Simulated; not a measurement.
## Field-gradient calculation of CdTe

The run: field-gradient calculation of CdTe (P1, 6 atoms in the cell). Method and program: DFT, PBE, PAW with the program's default frozen-core files, scalar-relativistic, no spin polarisation.

The structure derives from a Materials Project entry. It belongs to a series of runs on one base structure; here: equal xy, yz and zx shear strains of +2 %, PAW files. Figures and captions count atoms from 1; the log counts them from 0 in places.

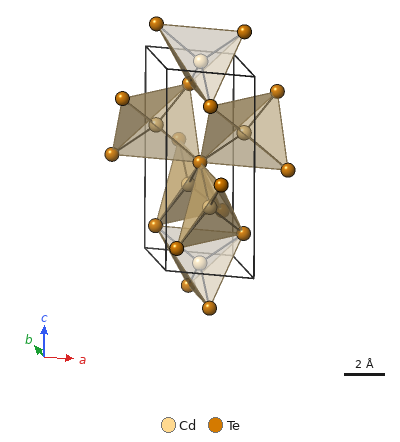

The structure (polyhedral view of the cell of the calculation, set on other vectors, seen slightly off an axis; polyhedra are completed across the faces of the cell).

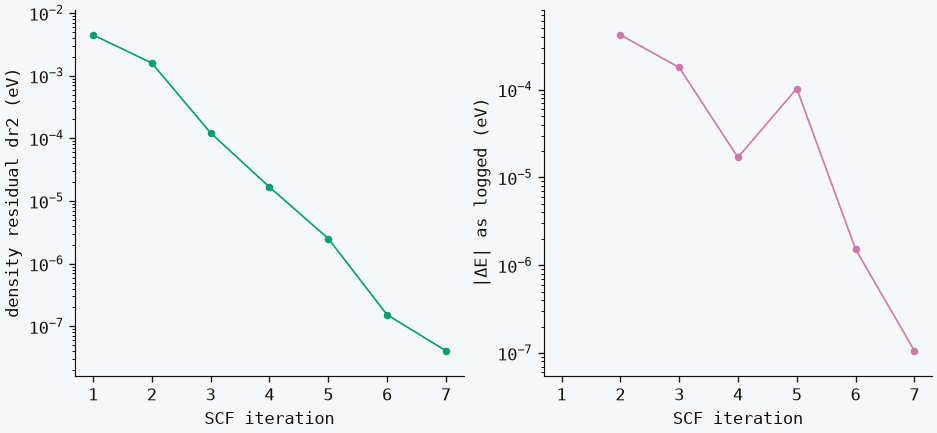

Convergence of the self-consistent field: density residual dr2 and size of the energy change against the SCF iteration. The residual falls at every step.

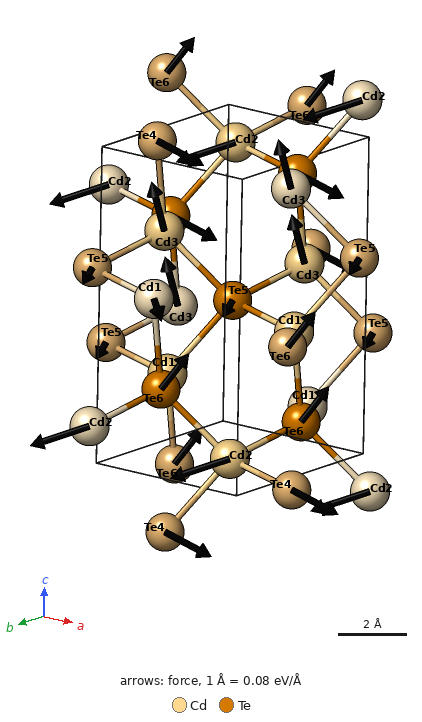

Forces on the atoms as black arrows (ball-and-stick view of the cell of the calculation, set on other vectors, seen at an oblique angle; neighbours outside the cell are drawn fainter; atoms are numbered from 1 in the order of the input). The largest act on Cd2 (0.15 eV/Å); Te4 (0.13 eV/Å); Cd3 (0.13 eV/Å); Te6 (0.11 eV/Å), among others. The geometry is not a stationary point of this energy.

The input that produced these results follows, with the program's output.

### The input
```yaml
crystal:
  lattice:
    - [4.6246684451, 0.0462466844, 0.0462466844]
    - [-2.272283419, 3.9819570153, 0.0169274614]
    - [0.10499976, 0.10499976, 10.499976]
  atoms:
    - { symbol: Cd, position: [0.0, 0.493627, 0.6666666667] }
    - { symbol: Cd, position: [0.506373, 0.506373, 0.0] }
    - { symbol: Cd, position: [0.493627, 0.0, 0.3333333333] }
    - { symbol: Te, position: [0.0, 0.497123, 0.1666666667] }
    - { symbol: Te, position: [0.502877, 0.502877, 0.5] }
    - { symbol: Te, position: [0.497123, 0.0, 0.8333333333] }
kpoints:
  mp_grid: { grid: [9, 9, 4] }
scf:
  occupations: { method: fermi_dirac, width: 0.03 }
hamiltonian:
  xc: pbe
  pseudopotentials: { kind: paw }
output:
  forces: true
  stress: true
  eigenvalues: true
  efg: { contact_densities: true }
```

Launched with:
```bash
dft run input.yaml --threads 2 --pin off --max-ram 6144MiB --backend cpu --events-out ev --progress --plain --runs-dir out
```

### Log
```
Cd, Te: output.efg is read without spin–orbit coupling, which moves field gradients at and beside such atoms by some per cent and up to a factor of two; PAW files take it under magnetization.noncollinear and magnetization.spin_orbit
Engine: dft, x86_64-unknown-linux-gnu
Pseudopotentials: kind: paw
Pseudopotential: Cd, paw, valence charge 20, recommended cutoff 420 eV (normal), Cd.paw
Pseudopotential: Te, paw, valence charge 16, recommended cutoff 420 eV (normal), Te.paw
Functional definition: PBE
  parameter kappa = 0.804
  parameter beta = 0.06672455060314922
  exchange = pbe_x(kappa = kappa, mu = beta*pi^2/3)
  correlation = pbe_c(beta = beta)
Crystal: 6 atoms, lattice volume = 194.424 Å³
Basis set: ecut = 420 eV, 3817 PW (Γ), exchange–correlation on 64×64×144 points (8 copies of the dense FFT grid, shifted against one another)
Bands: 65, of which v1, the nominal top of the filled ones, is band 54 counted from 1 (53 counted from 0)
Symmetry: 1 space group operations
Space group: P1 (ITA 1), of the structure as read, at distance tolerance 5.8e-5 Å
k-points: 163 of 324 (time reversal used)
Non-local potential: Cd, projectors of the file, l = 0: 3, l = 1: 2, l = 2: 2, l = 3: 1
Non-local potential: Te, projectors of the file, l = 0: 2, l = 1: 2, l = 2: 2, l = 3: 2
PAW form: soft (Blöchl's): semilocal exchange-correlation on the pseudo side does not see the compensation charge
PAW one-centre angular grid: Cd, 590 points (default); XC on 64 Gauss nodes
PAW one-centre angular grid: Te, 590 points (default); XC on 64 Gauss nodes
Initial density: superposition of atomic densities (neutral atoms: chi_scale 0, normalization atom), corrected by the library's trained network
Initial wavefunctions: pseudopotential atomic-orbital guess
Functional: x = pbe(κ = 0.804, μ = 0.2195149727645171), c = pbe(β = 0.06672455060314922)
SCF iter   1: F=—  HF=-45705.356974 eV  |F-HF|=—  |Δ(HF+E_count)|=         —  Δρ=1.15e-3  dr2=4.48e-3  ethr=1.77e-3  ⟨swp⟩=7.1  Hψ=40637  notcnv=0  defer=123
preconditioner: auto → Resta (q_TF=auto, 2.474 Å⁻¹)  ε∞=4.2  [insulator: Δε(μ)=0.906 eV  Ē_g=10.953 eV  σ=0.030 eV  W_gap=0.80  n_scr=50 (ndim 8)  ℏωp=19.6 eV  f_vac=0.061  D(μ)=0.18/eV (n_scr^D=0)  ε∞_Penn≈4.2]
SCF iter   2: F=—  HF=-45705.357395 eV  |F-HF|=—  |Δ(HF+E_count)|=   4.21e-4  Δρ=7.10e-4  dr2=1.59e-3  ethr=4.15e-6  ⟨swp⟩=2.7  Hψ=19427  notcnv=0  defer=602
SCF iter   3: F=—  HF=-45705.357574 eV  |F-HF|=—  |Δ(HF+E_count)|=   1.79e-4  Δρ=2.97e-4  dr2=1.22e-4  ethr=1.47e-6  ⟨swp⟩=2.0  Hψ=14322  notcnv=0  defer=282
automatic band count: iteration 3 solves 63 bands in place of 65: the levels show a gap, and the empty bands left out lie too high to hold charge; the band table lists the bands solved (type scf.n_extra_bands for more)
SCF iter   4: F=—  HF=-45705.357558 eV  |F-HF|=—  |Δ(HF+E_count)|=   1.69e-5  Δρ=9.24e-5  dr2=1.67e-5  ethr=1.13e-7  ⟨swp⟩=2.0  Hψ=17080  notcnv=0  defer=282
SCF iter   5: F=—  HF=-45705.357661 eV  |F-HF|=—  |Δ(HF+E_count)|=   1.03e-4  Δρ=3.05e-5  dr2=2.52e-6  ethr=1.55e-8  ⟨swp⟩=2.0  Hψ=14314  notcnv=0  defer=282
SCF iter   6: F=—  HF=-45705.357662 eV  |F-HF|=—  |Δ(HF+E_count)|=   1.52e-6  Δρ=7.64e-6  dr2=1.53e-7  ethr=2.33e-9  ⟨swp⟩=2.0  Hψ=14314  notcnv=0  defer=282
SCF iter   7: F=-45705.357662 eV  HF=-45705.357662 eV  |F-HF|=1.03e-8  |Δ(HF+E_count)|=   1.06e-7  Δρ=3.85e-6  dr2=4.08e-8  ethr=9.26e-11  ⟨swp⟩=10.0  Hψ=40074  notcnv=0
SCF 1 converged in 7 iterations: F = -45705.357662 eV  dr2 = 4.08e-8
  greatest PAW one-centre occupation: 1.000 electrons in one spin orbital (limit 2), on the Cd atom at site 1 (counted from 0), in its partial waves of l = 0
SCF converged after 7 iterations
Free energy (F): -45705.357662 eV
Harris-Foulkes:  -45705.357662 eV  (|F-HF|=1.03e-8)
Internal energy: -45705.357094 eV  (E = F + TS)
E sigma→0 (E₀):  -45705.357378 eV
Entropy (-TS):   -0.000569 eV (-0.095 meV/atom)
Fermi energy:    8.249629 eV
--- Per-component energies (eV) ---
  E_band       = -2299.587012
  E_kinetic    = 2053.596965
  E_local      = -15243.647320  (includes V_loc(G=0)·N_el)
  E_nonlocal   = -830.215211
  E_hartree    = 7729.194222
  E_xc         = -901.202088
  E_vxc        = -974.768735  (∫ρ·V_xc dr)
  E_paw        = -26238.191698  (= ΣΔE_a)
  E_vpaw       = -2762.948542  (= ΣTr[D̂ρ^β])
  E_aug_tail   = -0.000486  (compensation charges beyond the density's cutoff)
  E_ewald      = -12274.891477
  E_smearing   = -0.000569  (= −TS)
  E_closure    = 0.000000  (closes the sum)
  Σ components = -45705.357662   (vs F -45705.357662, Δ=0.00e0)
--- Forces (eV/Å), atoms counted from 1 ---
  atom   1  Cd     0.00633944     0.04212471     0.04171847
  atom   2  Cd     0.12763477    -0.06497466     0.04435396
  atom   3  Cd    -0.02524168    -0.09073629    -0.08554556
  atom   4  Te    -0.06210008     0.10599228     0.03890940
  atom   5  Te     0.03558134     0.00976881     0.03199782
  atom   6  Te    -0.08221649    -0.00217115    -0.07143427
  max |Σ_I F_I| component: 3.69e-6 eV/Å
--- Stress (GPa, compression-positive) ---
       -0.123033      -0.401609      -0.503905
       -0.401609      -0.121298      -0.514060
       -0.503905      -0.514060      -0.140302
  P = ⅓ Tr σ = -0.1282 GPa (-1.282 kbar)
--- PAW observables at the nuclei: V_zz in 10²¹ V/m², potentials from the cell's mean, atoms counted from 1 ---
  atom   1  Cd V_zz =    +7.162717   η = 0.7753   by run symmetry: allowed
            electrostatic potential = -7704.970647 V   contact ρ = 1035921.900794 e/Å³
  atom   2  Cd V_zz =    +6.733782   η = 0.4612   by run symmetry: allowed
            electrostatic potential = -7705.013423 V   contact ρ = 1035921.942159 e/Å³
  atom   3  Cd V_zz =    +6.912808   η = 0.5051   by run symmetry: allowed
            electrostatic potential = -7704.992323 V   contact ρ = 1035921.745208 e/Å³
  atom   4  Te V_zz =   -14.644576   η = 0.6680   by run symmetry: allowed
            electrostatic potential = -8647.158549 V   contact ρ = 1468727.456151 e/Å³
  atom   5  Te V_zz =   -13.161951   η = 0.5930   by run symmetry: allowed
            electrostatic potential = -8647.118249 V   contact ρ = 1468727.208984 e/Å³
  atom   6  Te V_zz =   -13.855632   η = 0.6444   by run symmetry: allowed
            electrostatic potential = -8647.139138 V   contact ρ = 1468727.351930 e/Å³
--- Band table (eV; the first three rows and the last of 163) ---
  k-point 0: bands = ["-94.0801", "-94.0612", "-94.0436", "-55.1556", "-55.1375", "-55.1353", "-55.1349", "-55.1196", "-55.1165", "-55.1162", "-55.1023", "-55.1002", "-27.9712", "-27.9650", "-27.9484", "-27.9424", "-27.9329", "-27.9263", "-27.9211", "-27.9147", "-27.9097", "-27.9068", "-27.8890", "-27.8861", "-27.8816", "-27.8649", "-27.8573", "-3.0644", "-2.4919", "-2.4549", "-0.2192", "-0.2036", "-0.0813", "-0.0680", "-0.0498", "-0.0178", "-0.0132", "0.0112", "0.0173", "0.0274", "0.0333", "0.0452", "0.0873", "0.1804", "0.1863", "4.3758", "4.4246", "6.4281", "7.6119", "7.6628", "7.6662", "7.7188", "7.8524", "8.1697", "8.2237", "10.6135", "10.7203", "12.2307", "12.2546", "13.0095", "13.0940", "14.1847", "14.3028"]
  k-point 1: bands = ["-94.0801", "-94.0612", "-94.0436", "-55.1556", "-55.1375", "-55.1353", "-55.1349", "-55.1196", "-55.1165", "-55.1161", "-55.1023", "-55.1002", "-27.9712", "-27.9650", "-27.9484", "-27.9424", "-27.9329", "-27.9263", "-27.9211", "-27.9147", "-27.9097", "-27.9068", "-27.8890", "-27.8861", "-27.8816", "-27.8649", "-27.8573", "-3.0179", "-2.6867", "-2.3035", "-0.2548", "-0.1501", "-0.0848", "-0.0709", "-0.0503", "-0.0357", "-0.0110", "0.0075", "0.0102", "0.0275", "0.0300", "0.0573", "0.0928", "0.1384", "0.2430", "3.8215", "5.2205", "6.5239", "7.1830", "7.2087", "7.6247", "7.7354", "7.8330", "8.0506", "9.1205", "10.3963", "10.7900", "11.8282", "12.8161", "12.9016", "13.5919", "13.6895", "14.1660"]
  k-point 2: bands = ["-94.0801", "-94.0612", "-94.0436", "-55.1556", "-55.1375", "-55.1353", "-55.1349", "-55.1196", "-55.1165", "-55.1161", "-55.1023", "-55.1002", "-27.9712", "-27.9650", "-27.9484", "-27.9424", "-27.9329", "-27.9263", "-27.9211", "-27.9147", "-27.9097", "-27.9068", "-27.8890", "-27.8861", "-27.8816", "-27.8649", "-27.8573", "-2.9049", "-2.8612", "-2.2388", "-0.2699", "-0.0965", "-0.0845", "-0.0796", "-0.0687", "-0.0561", "-0.0084", "0.0035", "0.0094", "0.0255", "0.0307", "0.0636", "0.1032", "0.1165", "0.2746", "3.6076", "6.1565", "6.1957", "6.7977", "6.7988", "7.6302", "7.7607", "7.8015", "8.2056", "9.8645", "9.9054", "10.8246", "11.6784", "12.9941", "13.1310", "13.6308", "13.6598", "14.2723"]
  k-point 162: bands = ["-94.0801", "-94.0612", "-94.0436", "-55.1556", "-55.1375", "-55.1353", "-55.1349", "-55.1196", "-55.1165", "-55.1162", "-55.1023", "-55.1002", "-27.9713", "-27.9648", "-27.9484", "-27.9422", "-27.9327", "-27.9265", "-27.9207", "-27.9148", "-27.9096", "-27.9065", "-27.8891", "-27.8857", "-27.8812", "-27.8650", "-27.8573", "-2.5662", "-2.4663", "-2.3363", "-0.1530", "-0.1194", "-0.0915", "-0.0438", "-0.0183", "-0.0051", "0.0032", "0.0181", "0.0413", "0.0544", "0.0686", "0.0850", "0.2159", "0.3406", "0.5238", "3.7524", "4.1159", "4.8991", "5.5770", "6.1474", "6.5884", "6.9506", "7.2276", "7.3650", "10.0168", "10.4300", "10.9075", "11.6089", "12.0805", "12.9375", "13.1263", "14.1669", "14.6520"]
```

### Key numbers

```json
{"quantity": "outcome", "value": "converged"}
{"quantity": "space group (tolerance 0.01 Å)", "value": "P1 (1)"}
{"quantity": "electrons treated", "value": "108"}
{"quantity": "free energy", "value": "−45705.3577 eV"}
{"quantity": "Fermi energy", "value": "8.250 eV"}
{"quantity": "pressure", "value": "−0.13 GPa"}
{"quantity": "field gradient V_zz (10²¹ V/m²)", "value": "Cd 7.16, Cd 6.73, Cd 6.91, Te −14.64, Te −13.16, Te −13.86"}
{"quantity": "largest force (length of the vector)", "value": "0.150 eV/Å"}
{"quantity": "hardware", "value": "2 threads of Intel Xeon @ 2.90GHz (Ice Lake), 64 GiB of memory available, shared host"}
{"quantity": "wall time", "value": "54 s (CPU time 1.8 min)"}
{"quantity": "peak memory", "value": "1.5 GiB"}
```

### Notes

The program warns: the field gradients leave out spin–orbit coupling.
